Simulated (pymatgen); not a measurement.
# Which form of Rb₂CoO₃?

Rb₂CoO₃ is shown here in two structures: monoclinic Cm with a = 7.402 Å, b = 10.448 Å, c = 5.432 Å and β = 90.0°, and orthorhombic Cmce with a = 5.945 Å, b = 12.056 Å and c = 13.345 Å; both cells were computed by DFT. Both are simulations from the crystal structure: Cu Kα radiation (1.5418 Å), from 2° to 30°, kinematic theory, the atoms at rest. Lines under 0.5 % of the strongest are left out.

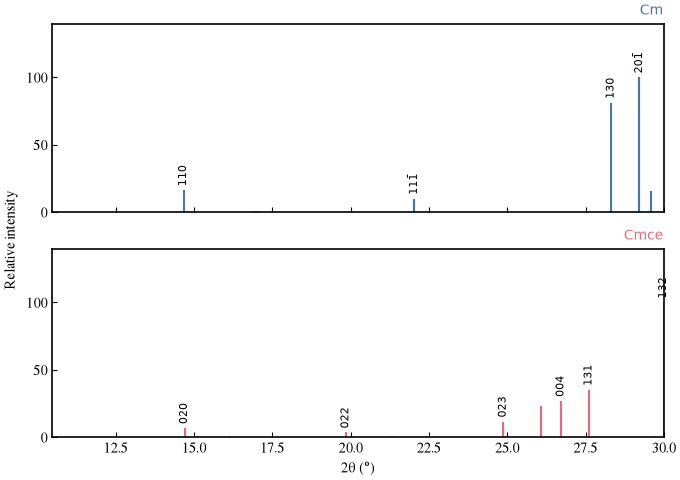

A line at 28.32° (81 %) points to Cm: Cmce has none within 0.6° of it. A line at 27.61° (35 %) points to Cmce: Cm has none within 0.6° of it. The Cm form takes 17.5 Å³ an atom, the Cmce form 19.9 Å³. The simulation doesn't tell which of the two is stable.

Wall times of the underlying runs (pymatgen, X-ray powder pattern, Rb2CoO3): 2 runs, 1.3 to 1.4 s each, on 1 thread of Arm Neoverse V2, shared host.
